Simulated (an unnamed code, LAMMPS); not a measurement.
**What do other settings change for glassy 46SiO2-16Al2O3-16BaO-16Li2O-5Sc2O3 (mol %) (121 atoms)?**

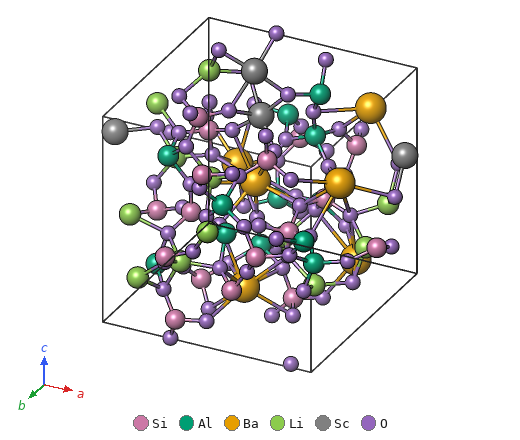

The cell (silicon pink, aluminium teal, barium orange, lithium green, scandium grey, oxygen purple). Bonds to atoms that aren't drawn are left out. Some periodic images of atoms are drawn too.

Density of this cell: 3.33 g/cm³. The cell holds 121 atoms: 17 Si, 12 Al, 6 Ba, 12 Li, 4 Sc and 70 O. Cell: a = 11.443 Å, b = 11.443 Å, c = 11.443 Å, α = 90.0°, β = 90.0°, γ = 90.0°. 121 atoms (17 Si, 12 Al, 6 Ba, 12 Li, 4 Sc, 70 O) placed at random at 3.16 g/cm³, melted at 4000 K for 10 ps at fixed volume with the Morse and Coulomb pair potential with partial charges (Pedone, Malavasi, Menziani, Cormack and Segre, J. Phys. Chem. B 110, 11780 (2006)). Quenched from 4000 K to 300 K at 100 K/ps and fixed volume, held 10 ps at zero pressure, then minimised at fixed cell.

Geometry: as in the input.

Reference run: Kohn-Sham DFT, PBE, PAW (set soft_2), plane waves (unnamed code), cutoff 420 eV, Γ point, fermi-dirac smearing of 0.05 eV.

| Item | Value |
| --- | --- |
| r.m.s. force component | 0.8572 eV/Å |
| pressure | 7.228 GPa |
| gap (highest filled to lowest empty level) | 3.048 eV |
| SCF cycles | 10 |
| time | 16 s on 8 threads of Arm Neoverse V2, shared host |

Q: Estimate how much each variant changes the results, and its time and memory.
- own harder PAW set (930 eV)
- spin polarised
- dispersion D4
- cutoff 500 eV
- scf.convergence.dr2_threshold = 1e-08 and scf.n_extra_bands = 4

Differences are against the plane-wave reference (Kohn-Sham DFT, PBE, PAW (set soft_2), plane waves), whose r.m.s. force component is 0.857 eV/Å. Energies are set beside the reference only for runs with its functional, potentials and electron count. The program adds a Pulay correction for the finite basis to its stress, so pressure follows the cutoff otherwise than in a code without one. Times are for 8 threads of Arm Neoverse V2, shared host. The reference's time includes ELF and grids, which some other runs skip.

| run | Δ force, r.m.s. (meV/Å) | share of r.m.s. force (%) | Δ energy (meV/atom) | Δ pressure (GPa) | Δ gap (eV) | cycles | time | host memory (GiB) |
| --- | --- | --- | --- | --- | --- | --- | --- | --- |
| reference | - | - | - | - | - | 10 | 16 s | 2.3 |
| own harder PAW set (930 eV) | 5.82 | 0.678 | - | -0.0341 | 0.0036 | 12 | 55 s | 7.2 |
| spin polarised § | 0.016 | 0.0018 | 0 | 0 | 0 | 18 | 26 s | 3.5 |
| dispersion D4 | 10.9 | 1.27 | - | -2.3 | 0 | 10 | 16 s | 2.3 |
| cutoff 500 eV | 0.557 | 0.0649 | -2.96 | 0.0138 | 2.0e-4 | 10 | 19 s | 2.9 |
| scf.convergence.dr2_threshold = 1e-08 and scf.n_extra_bands = 4 | 0.009 | 0.001 | 0 | 0 | 0 | 12 | 13 s | 2.1 |

§ No starting moments were typed, so this run doesn't test for magnetism.

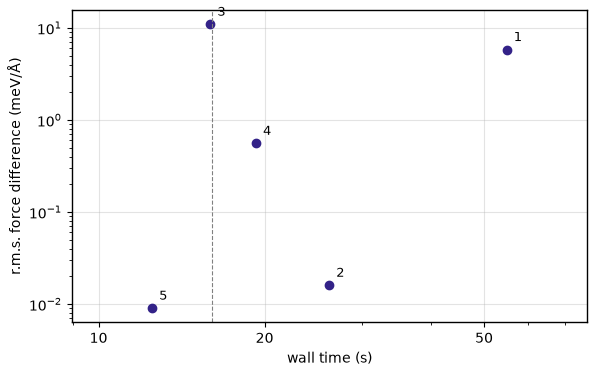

Force difference from the reference against wall time; the dashed line marks the reference's time. Points: 1 own harder PAW set (930 eV); 2 spin polarised; 3 dispersion D4; 4 cutoff 500 eV; 5 scf.convergence.dr2_threshold = 1e-08 and scf.n_extra_bands = 4.

Among the changes of functional, dispersion, potentials or spin set against this reference that can be judged, dispersion D4 moves the forces most, by 11 meV/Å r.m.s. (1.3 %). Left aside here: spin polarised (0.016 meV/Å). Among numerical settings the force difference runs from 0.009 meV/Å (scf.convergence.dr2_threshold = 1e-08 and scf.n_extra_bands = 4) to 0.56 meV/Å (cutoff 500 eV). 

[Hosts, paths, dates, database ids (printed as entryN), source tags and the programs' standing remarks are cut or masked in the printed files.]
